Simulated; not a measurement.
# The (110) face of zinc-blende SiC (16-atom slab): surface electronic structure, part 2 of 3

Wanted: the bands by layer, the work function or ionisation potential, and valence spectra of the (110) face of zinc-blende SiC (16-atom slab).

DFT, PBE, plane-wave PAW, default files, scalar-relativistic.

So far, gap on the k-mesh (eV): step 2 (the crystal that the slab is cut from) 1.36.

**4. Layer-resolved bands, DOS and potential**

This is the main run. States are solved along the surface zone's path and weighed by where they lie along the normal, since photoemission sees the top layers.

Contents of input.yaml:

```yaml
crystal:
  lattice:
    - [4.358, 0.0, 0.0]
    - [0.0, 3.0815713524, 0.0]
    - [0.0, 0.0, 23.7854997334]
  atoms:
    - { symbol: C, position: [0.7537462506, 0.5, 0.7279634967] }
    - { symbol: Si, position: [0.950485807, 0.0, 0.7175630593] }
    - { symbol: C, position: [0.2551906501, 0.0, 0.6633354744] }
    - { symbol: Si, position: [0.5005531299, 0.5, 0.6650096848] }
    - { symbol: C, position: [0.7468210596, 0.5, 0.5977002731] }
    - { symbol: Si, position: [0.9977190779, 0.0, 0.597107442] }
    - { symbol: C, position: [0.25, 0.0, 0.53238918] }
    - { symbol: Si, position: [0.5, 0.5, 0.53238918] }
    - { symbol: Si, position: [1.0, 0.0, 0.46761082] }
    - { symbol: C, position: [0.75, 0.5, 0.46761082] }
    - { symbol: C, position: [0.2468210596, 0.0, 0.4022997269] }
    - { symbol: Si, position: [0.4977190779, 0.5, 0.402892558] }
    - { symbol: C, position: [0.7551906501, 0.5, 0.3366645256] }
    - { symbol: Si, position: [1.0005531299, 0.0, 0.3349903152] }
    - { symbol: C, position: [0.2537462506, 0.0, 0.2720365033] }
    - { symbol: Si, position: [0.450485807, 0.5, 0.2824369407] }
kpoints:
  mp_grid: { grid: [10, 12, 1] }
scf:
  occupations: { method: fermi_dirac, width: 0.05 }
  n_extra_bands: 13
hamiltonian:
  xc: pbe
  pseudopotentials: { kind: paw }
output:
  forces: true
  write_potential: true
  volumetric_format: []
  dos:
    projected: true
    de: 0.05
    e_range: [-30, 12]
    method: { smearing: { sigma: 0.15, scheme: gaussian } }
  eigenstates:
    kpoints:
      - [0.5, 0.0, 0.0]
      - [0.4375, 0.0, 0.0]
      - [0.375, 0.0, 0.0]
      - [0.3125, 0.0, 0.0]
      - [0.25, 0.0, 0.0]
      - [0.1875, 0.0, 0.0]
      # [... 28 more points ...]
      - [0.5, 0.1, 0.0]
      - [0.5, 0.05, 0.0]
    e_range: [-8.0, 4.0]
    unfold:
      supercell_matrix: [[1, 0, 0], [0, 1, 0], [0, 0, 1]]
      layers:
        axis: 3
        edges: [0.112518, 0.369778, 0.403391, 0.596609, 0.631354, 0.896132]
```

Started as:

```
$ dft run input.yaml --threads 4 --pin off --max-ram 14336MiB --backend cpu --events-out ev --progress --plain --runs-dir out
```

Numbers of over 12 decimals in the logs are rounded to 6 here.

The log of the run:

```text
[...]
Crystal: 16 atoms, lattice volume = 319.427 Å³
Basis set: ecut = 420 eV, 6211 PW (Γ), exchange–correlation on 60×48×320 points (8 copies of the dense FFT grid, shifted against one another)
Bands: 45, of which v1, the nominal top of the filled ones, is band 32 counted from 1 (31 counted from 0)
Symmetry: 4 space group operations
[...]
k-points: 42 of 120 (time reversal used)
[...]
SCF iter   1: F=—  HF=-7092.351643 eV  |F-HF|=—  |Δ(HF+E_count)|=         —  Δρ=4.28e-3  dr2=7.79e-2  ethr=1.77e-3  ⟨swp⟩=11.6  Hψ=12645  notcnv=0  defer=103
[...]
SCF iter   8: F=-7092.338032 eV  HF=-7092.338032 eV  |F-HF|=1.60e-9  |Δ(HF+E_count)|=   5.03e-8  Δρ=1.89e-6  dr2=1.16e-8  ethr=1.56e-10  ⟨swp⟩=27.8  Hψ=20433  notcnv=0
SCF 1 converged in 8 iterations: F = -7092.338032 eV  dr2 = 1.16e-8
[...]
SCF converged after 8 iterations
Free energy (F): -7092.338032 eV
[...]
Internal energy: -7092.337043 eV  (E = F + TS)
E sigma→0 (E₀):  -7092.337538 eV
Entropy (-TS):   -0.000989 eV (-0.062 meV/atom)
Fermi energy:    2.704568 eV
[...]
--- Forces (eV/Å), atoms counted from 1 ---
  atom   1  C      0.02429441     0.00000000     0.01296970
  atom   2  Si     0.00531894    -0.00000000    -0.00604537
  atom   3  C     -0.00201200     0.00000000     0.01191653
  atom   4  Si    -0.01640162     0.00000000    -0.00762895
  atom   5  C     -0.00824016    -0.00000000    -0.00200951
  atom   6  Si     0.00395665    -0.00000000    -0.00349798
  atom   7  C     -0.01109847     0.00000000     0.11533144
  atom   8  Si     0.00417688     0.00000000     0.17813335
  atom   9  Si     0.00417688     0.00000000    -0.17813335
  atom  10  C     -0.01109847     0.00000000    -0.11533144
  atom  11  C     -0.00824016    -0.00000000     0.00200951
  atom  12  Si     0.00395665    -0.00000000     0.00349798
  atom  13  C     -0.00201200     0.00000000    -0.01191653
  atom  14  Si    -0.01640162     0.00000000     0.00762895
  atom  15  C      0.02429441     0.00000000    -0.01296970
  atom  16  Si     0.00531894    -0.00000000     0.00604537
  max |Σ_I F_I| component: 1.07e-5 eV/Å
--- Band table (eV; the first three rows and the last of 42) ---
  k-point 0: bands = [... 28 lower, 1.7881, 1.9508, 2.0261, 2.2111, 3.8289, 4.5538, 5.3902, 5.5072, ... 9 higher]
  k-point 1: bands = [... 28 lower, 1.4329, 1.5267, 2.0105, 2.1213, 4.2704, 5.0037, 5.4928, 5.5860, ... 9 higher]
  k-point 2: bands = [... 28 lower, 0.8598, 1.0473, 1.9128, 1.9170, 4.8959, 5.2046, 5.7307, 6.1322, ... 9 higher]
  k-point 41: bands = [... 28 lower, 0.7298, 0.7298, 2.4627, 2.4627, 4.1856, 4.1856, 6.9665, 6.9665, ... 9 higher]
```

Wall time 64 s (4 threads of Intel Xeon at 2.50GHz (Skylake/Cascade Lake), shared host); peak memory 1.1 GiB; 4.1 min of CPU time.

Numbers from this step:

| Item | Value |
| --- | --- |
| free energy | -7092.3380 eV |
| energy at zero smearing | -7092.3375 eV |
| smearing term TS | 9.89e-4 eV |
| Fermi energy | 2.705 eV |
| gap on the k-mesh | 0.3925 eV |
| share of occupied states in no projected shell | 0.0111 of the occupied states in the window |

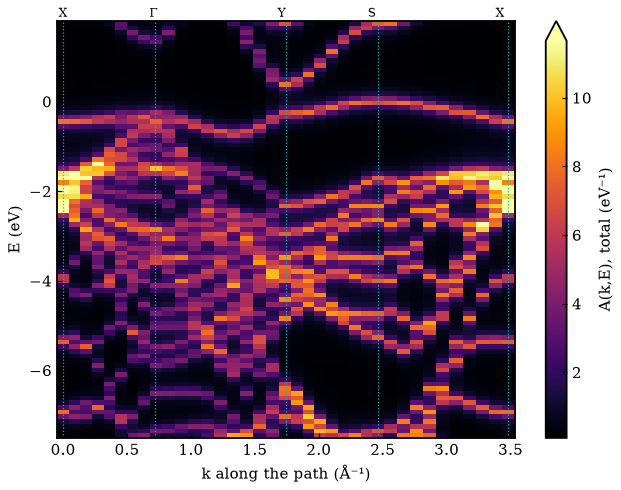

A(k,E), total over k along the path and E. Zero: valence-band maximum.

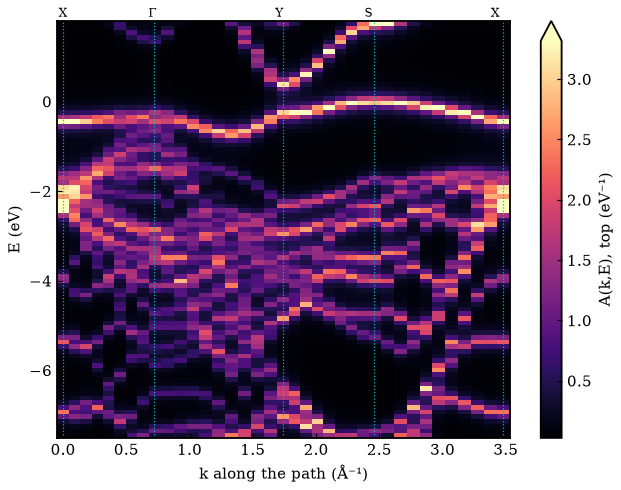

A(k,E), top over k along the path and E. Zero: valence-band maximum.

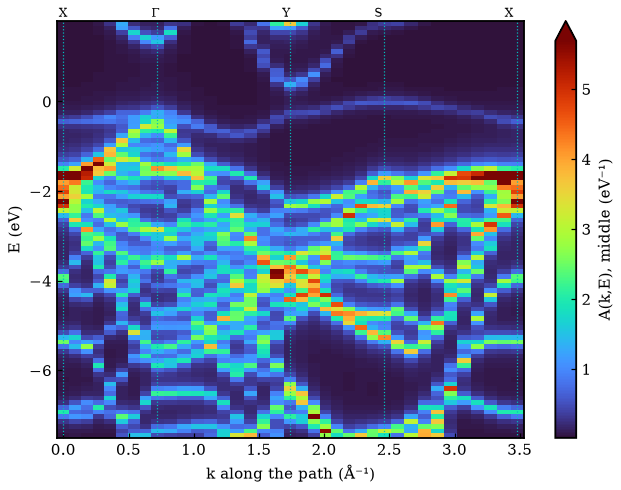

A(k,E), middle over k along the path and E. Zero: valence-band maximum.

Peaks of A(k,E) at the labelled points: for each region the eleven nearest the zero at most, each over 6 % of that point's highest, and the highest may be left out; weight and spread sum the levels within three half widths or 0.3 eV, so near peaks share levels. Peaks of the spectral function, the first 40 of 112 rows:

```
point  weight on  E (eV)  A (1/eV)  weight near the peak  rms spread of levels (eV)
    X      total   -6.94     7.944                     2                          0
    X      total   -5.34      8.03                     2                          0
    X      total   -3.96     8.059                     2                          0
    X      total   -2.44     11.66                     6                      0.085
    X      total   -2.28     17.81                     8                      0.139
    X      total   -2.06     13.37                     8                      0.145
    X      total   -1.94     12.99                     6                      0.139
    X      total    -1.7     13.19                     6                      0.131
    X      total   -0.44     8.118                     2                          0
    X        top   -6.94     2.362                 0.595                          0
    X        top   -5.34      2.33                 0.581                          0
    X        top   -3.96     1.868                 0.462                          0
    X        top   -2.44     3.591                 1.704                      0.089
    X        top   -2.28     4.636                 2.166                       0.14
    X        top   -2.04     3.247                 2.068                      0.147
    X        top   -1.94     3.326                 1.255                      0.115
    X        top   -1.72     1.686                 0.987                      0.132
    X        top   -0.44       3.5                 0.872                          0
    X     middle   -6.94     2.021                 0.508                          0
    X     middle   -5.34     2.746                 0.684                          0
    X     middle   -3.96     3.241                 0.806                          0
    X     middle   -2.26     6.765                 2.746                      0.128
    X     middle   -2.06     4.994                 2.959                      0.141
    X     middle   -1.94     4.654                 2.585                      0.147
    X     middle    -1.7     7.314                 2.939                      0.115
    X     middle   -0.44     0.634                 0.141                          0
    Γ      total   -3.08     5.581                     4                      0.193
    Γ      total   -2.86     8.758                     3                      0.109
    Γ      total   -2.14     4.381                     1                          0
    Γ      total   -1.48     10.14                     3                      0.041
    Γ      total   -1.04     4.742                     1                          0
    Γ      total   -0.66     5.685                     3                      0.099
    Γ      total   -0.48     7.728                     4                      0.152
    Γ      total   -0.26     5.265                     3                      0.109
    Γ      total    1.36       4.1                     1                          0
    Γ        top   -2.86     2.319                 0.817                      0.111
    Γ        top   -2.14     0.938                  0.21                          0
    Γ        top   -1.48     2.331                  0.66                      0.038
    Γ        top   -1.04     1.561                  0.35                          0
    Γ        top   -0.68     1.299                 0.699                      0.109
```

The DOS has structure finer than the step of the table below, so its rows give means over 1 eV, whole bins alone (the curve runs from -17.5 to 5.67 eV). Peaks (eV: height): total -7.5: 8.65, -3.8: 9.25, -2.9: 9.45, -0.3: 8.08; C 2p -7.5: 4.23, -3.8: 5.47, -2.8: 6.16, -0.3: 6.63; Si 3p -3.8: 2.88, -2.9: 2.78, 2.4: 2.95, 4.9: 2.08; C 2s -11.9: 2.78, -11.4: 2.59, -10.9: 2.64, -6.8: 0.632; Si 3s -11.9: 1.14, -7.5: 2.64, 2.4: 0.430, 4.9: 0.863.

Table of DOS by E, zero at the valence-band maximum; means over each step; values in states/eV/cell:

```
E (eV)  total     C 2p   Si 3p    C 2s    Si 3s
   -17      0        0       0       0        0
   -16  0.147  0.00356  0.0126  0.0573   0.0723
   -15   1.27   0.0721   0.243   0.457    0.491
   -14   2.20    0.178   0.559   0.786    0.663
   -13   3.13    0.260   0.851    1.23    0.767
   -12   4.81    0.313    1.36    2.21    0.902
   -11   4.30    0.171    1.45    2.29    0.353
   -10  0.155  0.00319  0.0577  0.0898  0.00341
    -9  0.342    0.159  0.0998  0.0117   0.0693
    -8   4.61     2.24   0.879   0.240     1.23
    -7   5.15     2.45   0.908   0.519     1.24
    -6   3.14     1.59   0.780   0.354    0.386
    -5   5.55     3.04    1.71   0.338    0.411
    -4   7.10     4.17    2.17   0.314    0.369
    -3   8.34     5.39    2.42   0.192    0.231
    -2   7.76     5.57    1.82   0.121    0.116
    -1   2.82     2.19   0.448  0.0698   0.0331
     0   3.23     2.59   0.295   0.199   0.0217
     1  0.691    0.138   0.426  0.0555   0.0283
     2   3.14    0.587    1.83   0.265    0.230
     3   2.85    0.471    1.32   0.383    0.247
     4   4.03    0.837    1.50   0.438    0.340
     5   5.26    0.993    1.62   0.438    0.715
```

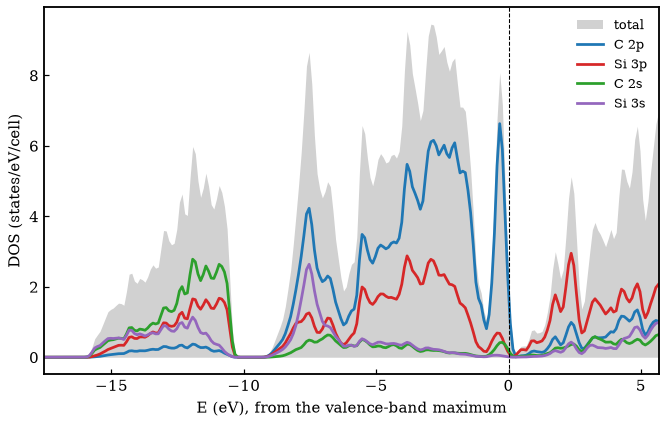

DOS against E.

Sums over each group's atoms; a table of it gives point samples, which can step over narrow peaks. DOS of the group against E, zero at the valence-band maximum; 7 of 20 lines; values in states/eV:

| E (eV) | other layers: C 2p | middle: C 2p | other layers: Si 3p | layer 2: C 2p | layer 3: C 2p | middle: Si 3p | layer 1: C 2p |
| --- | --- | --- | --- | --- | --- | --- | --- |
| -16 | 1.7e-4 | 5.2e-5 | 5.4e-4 | 4.5e-5 | 3.5e-5 | 2.2e-4 | 8.5e-5 |
| -14 | 0.0671 | 0.0420 | 0.202 | 0.0213 | 0.0259 | 0.147 | 0.0199 |
| -12 | 0.119 | 0.0835 | 0.520 | 0.0446 | 0.0323 | 0.366 | 0.0426 |
| -10 | 0 | 0 | 2.3e-5 | 0 | 0 | 1.0e-5 | 0 |
| -8 | 0.681 | 0.721 | 0.323 | 0.256 | 0.283 | 0.294 | 0.143 |
| -6 | 0.437 | 0.311 | 0.206 | 0.188 | 0.128 | 0.125 | 0.120 |
| -4 | 1.55 | 1.14 | 0.845 | 0.550 | 0.539 | 0.564 | 0.461 |
| -2 | 2.10 | 1.56 | 0.702 | 0.647 | 0.853 | 0.472 | 0.605 |
| 0 | 1.03 | 0.0539 | 0.0754 | 0.120 | 0.107 | 0.0157 | 0.805 |
| 2 | 0.201 | 0.0526 | 0.688 | 0.0623 | 0.0248 | 0.164 | 0.113 |
| 4 | 0.280 | 0.242 | 0.497 | 0.0925 | 0.0932 | 0.413 | 0.0947 |

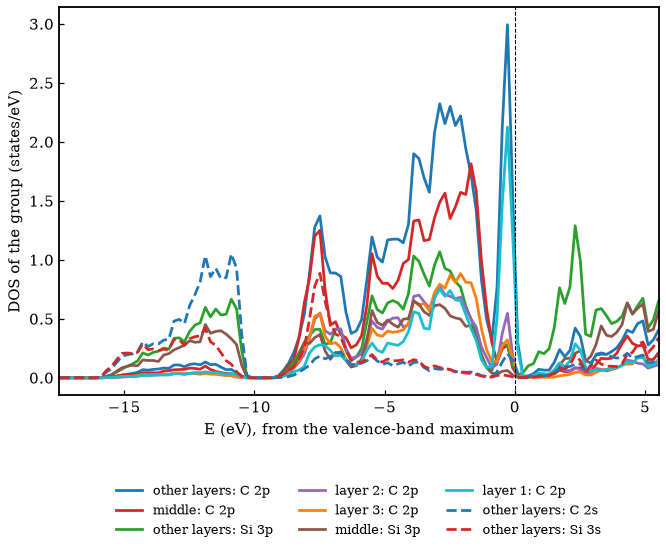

DOS of the group, plotted against E.

This run's widths, added to any smearing of the DOS itself: Gaussian 0.15 eV, Lorentzian 0.2 eV plus 0.03 an eV of depth. Table of intensity by binding energy, zero at the valence-band maximum; values in % of the maximum within 13 eV:

```csv
binding energy (eV),21.2 eV,60 eV,150 eV,1486.7 eV,5414.7 eV
0,42.4,48.2,35.3,10.2,5.68
2,95.2,89.6,80.0,27.5,14.9
4,73.5,77.9,81.8,44.3,31.4
6,30.1,36.2,43.8,36.1,31.2
8,35.5,41.8,53.2,61.4,61.8
10,2.80,9.53,17.1,15.3,11.6
12,-,49.4,96.4,98.4,80.0
14,-,22.1,43.6,52.5,47.3
16,-,3.59,7.22,9.56,8.97
```

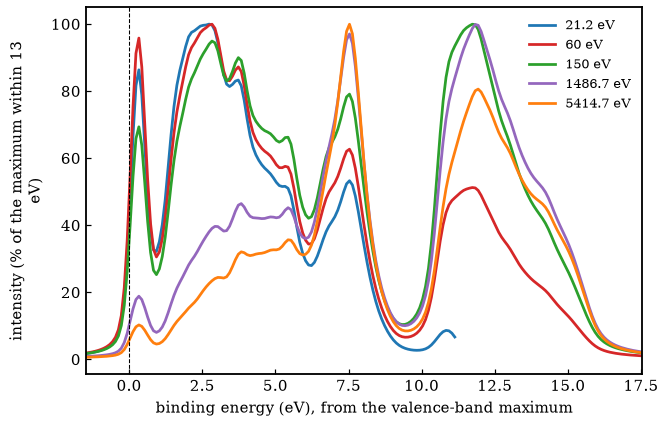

Intensity, plotted against binding energy.

Maxima picked by a test of local sharpness, so broad peaks and shoulders can be missing; peaks within 0.45 eV of a curve's cut are left out. Valence peaks, by row:

```
photon energy (eV)  binding energy (eV)  height (% of the maximum within 13 eV)  main shell  its share (%)
              21.2                7.508                                   53.27        C 2p          93.05
              21.2                3.708                                   83.39        C 2p          95.71
              21.2                2.758                                     100        C 2p          96.87
              21.2               0.3081                                   86.74        C 2p          97.94
                60                11.76                                   51.24        C 2s          67.34
                60                7.508                                   62.77        C 2p           63.2
                60                5.358                                   57.63        C 2p          68.04
                60                3.758                                    87.2        C 2p          75.37
                60                2.808                                     100        C 2p          80.66
                60               0.3081                                   96.39        C 2p          88.77
               150                11.76                                     100        C 2s          68.11
               150                7.508                                   79.23       Si 3s          33.29
               150                5.408                                   66.41        C 2p          38.39
               150                3.758                                   90.11        C 2p          47.12
               150                2.858                                   94.98        C 2p           54.3
               150               0.3081                                   69.62        C 2p          70.41
              1487                11.86                                     100        C 2s          54.62
              1487                7.508                                   97.13       Si 3s          78.55
              1487                5.458                                   45.26       Si 3s          45.71
              1487                3.808                                   46.51       Si 3p          37.89
              1487                2.958                                    39.7       Si 3p          46.06
              1487               0.3081                                   18.82        C 2s          45.17
              5415                11.91                                   80.63       Si 3s          52.66
              5415                7.508                                     100       Si 3s          89.82
              5415                5.458                                   35.74       Si 3s           67.9
              5415                3.858                                   32.08       Si 3s          61.88
              5415               0.3581                                   10.25        C 2s          50.74
```

The planar mean, electrostatic potential oscillates, so the rows of the table below give means over windows of 1.49 Å about each position, cut where the curve ends. Its maxima inside the range that stand out by 2 % of the span (Å: eV): 7.3: -6.49, 8.8: -2.81, 10.4: -3.56, 11.9: -3.49, 13.4: -3.56, 15.0: -2.81, 16.5: -6.49. Its minima: 6.5: -11.1, 8.0: -12.7, 9.5: -12.3, 11.1: -12.5, 12.6: -12.5, 14.3: -12.3, 15.8: -12.7, 17.2: -11.1.

From the valence-band maximum. The planar mean, electrostatic potential by z; means over each step:

| z (Å) | planar mean, electrostatic potential (eV) |
| --- | --- |
| 0.74 | 5.54 |
| 2.23 | 5.54 |
| 3.72 | 5.52 |
| 5.21 | 4.05 |
| 6.70 | -7.89 |
| 8.19 | -8.34 |
| 9.68 | -8.07 |
| 11.17 | -8.21 |
| 12.66 | -8.21 |
| 14.15 | -8.06 |
| 15.64 | -8.47 |
| 17.13 | -7.64 |
| 18.62 | 4.26 |
| 20.11 | 5.53 |
| 21.60 | 5.54 |
| 23.09 | 5.54 |

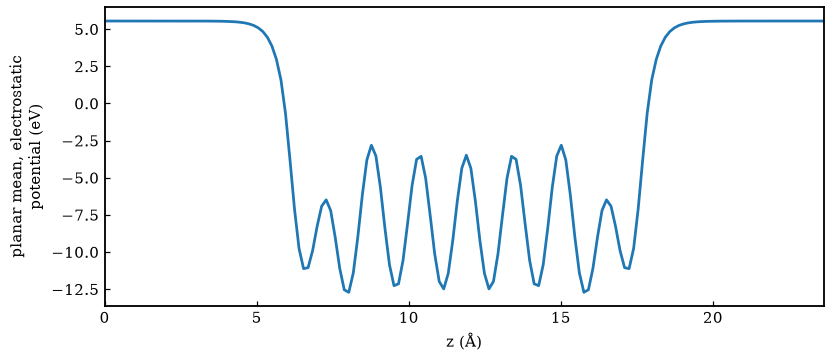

Planar mean, electrostatic potential against z.

The intensity has structure finer than the step of the table below, so its rows give means over 2 eV, whole bins alone (the curve runs from -17.5 to 1.47 eV). Peaks (eV: height): C K -7.5: 50.1, -2.5: 100.0, -0.3: 71.8; C K, E along x -7.5: 50.9, -2.6: 98.7, -0.3: 93.3; C K, E along y -7.5: 57.2, -2.1: 101; C K, E along z -7.4: 42.2, -2.3: 104, -0.3: 105; Si K-beta -11.5: 54.6, -2.9: 100.0.

Shapes are the site's partial DOS without matrix elements, which overweights lines from ligand s bands. Intensity against emission energy less the core level's binding energy, zero at the valence-band maximum; means over each step; 7 of 9 lines; values in % of the unpolarised maximum:

```
emission energy less the core level's binding energy (eV)    C K  C K, E along x  C K, E along y  C K, E along z  Si K-beta  Si K-beta, E along x  Si K-beta, E along y
                                                      -16  0.583           0.551           0.560           0.638       5.56                  5.55                  5.86
                                                      -14   3.05            2.95            2.98            3.22       24.4                  24.8                  26.5
                                                      -12   4.77            4.66            4.68            4.96       48.7                  49.2                  54.5
                                                      -10   2.43            2.35            2.78            2.16       23.1                  21.9                  27.8
                                                       -8   30.8            31.5            35.5            25.5       31.4                  30.1                  33.4
                                                       -6   37.1            36.5            40.2            34.6       48.5                  49.2                  48.3
                                                       -4   70.4            68.7            76.3            66.2       88.0                  89.0                  87.8
                                                       -2   83.7            82.1            87.7            81.3       71.1                  68.4                  70.0
                                                        0   31.9            38.7            12.8            44.1       14.3                  12.0                  12.7
```

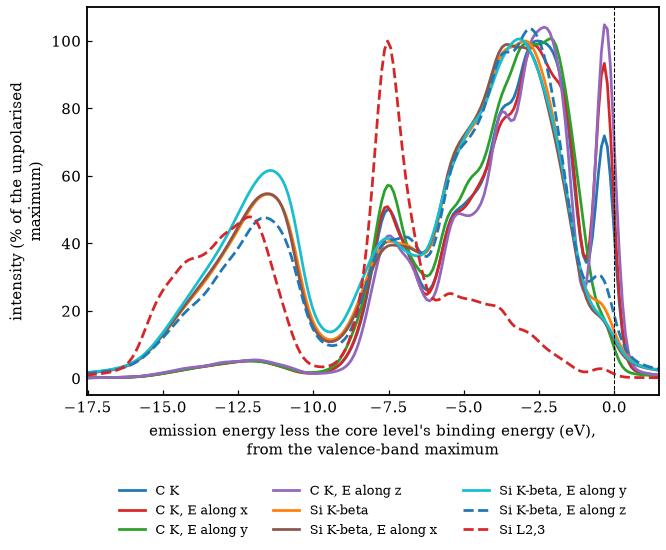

Intensity against emission energy less the core level's binding energy.

Sums over each group's atoms; left-over states aren't shared out by site. Site centres, by row:

```
       group  element  shell  occupied states  centre of occupied part (eV)  centre up to the window's top (eV)
     layer 1        C     2s             1.22                        -9.603                              -7.523
     layer 1        C     2p            3.772                        -3.173                              -2.342
     layer 1       Si     3s           0.9526                        -9.075                              -5.858
     layer 1       Si     3p            1.897                        -5.941                              -2.412
     layer 2        C     2s            1.181                        -10.76                              -8.707
     layer 2        C     2p            3.802                        -4.312                              -3.565
     layer 2       Si     3s           0.8953                        -9.403                               -7.16
     layer 2       Si     3p            2.033                        -6.558                               -3.91
     layer 3        C     2s            1.175                        -10.58                               -8.27
     layer 3        C     2p            3.805                        -4.081                              -3.387
     layer 3       Si     3s            0.922                        -9.318                              -6.775
     layer 3       Si     3p            2.045                        -6.567                              -3.656
      middle        C     2s            2.322                        -10.86                              -8.574
      middle        C     2p            7.619                        -4.249                              -3.552
      middle       Si     3s            1.816                        -9.418                              -7.082
      middle       Si     3p            4.076                        -6.584                               -3.67
other layers        C     2s            3.576                        -10.31                              -8.157
other layers        C     2p            11.38                        -3.857                               -3.09
other layers       Si     3s             2.77                        -9.262                              -6.559
other layers       Si     3p            5.975                        -6.365                              -3.274
```

(Continued in part 3 of 3.)

[Logs are printed without paths, hosts, clocks, repeated set-up lines and the standing remarks that a program may print on its own settings, such as how far it seeks lower states.]

[Hosts, paths, dates, database ids (printed as entryN), source tags and the programs' standing remarks are cut or masked in the printed files.]

[Maps of the electrostatic potential energy from the program leave out the sawtooth potential of an applied field or a dipole correction, so their vacuum need not be flat; work functions include it.]
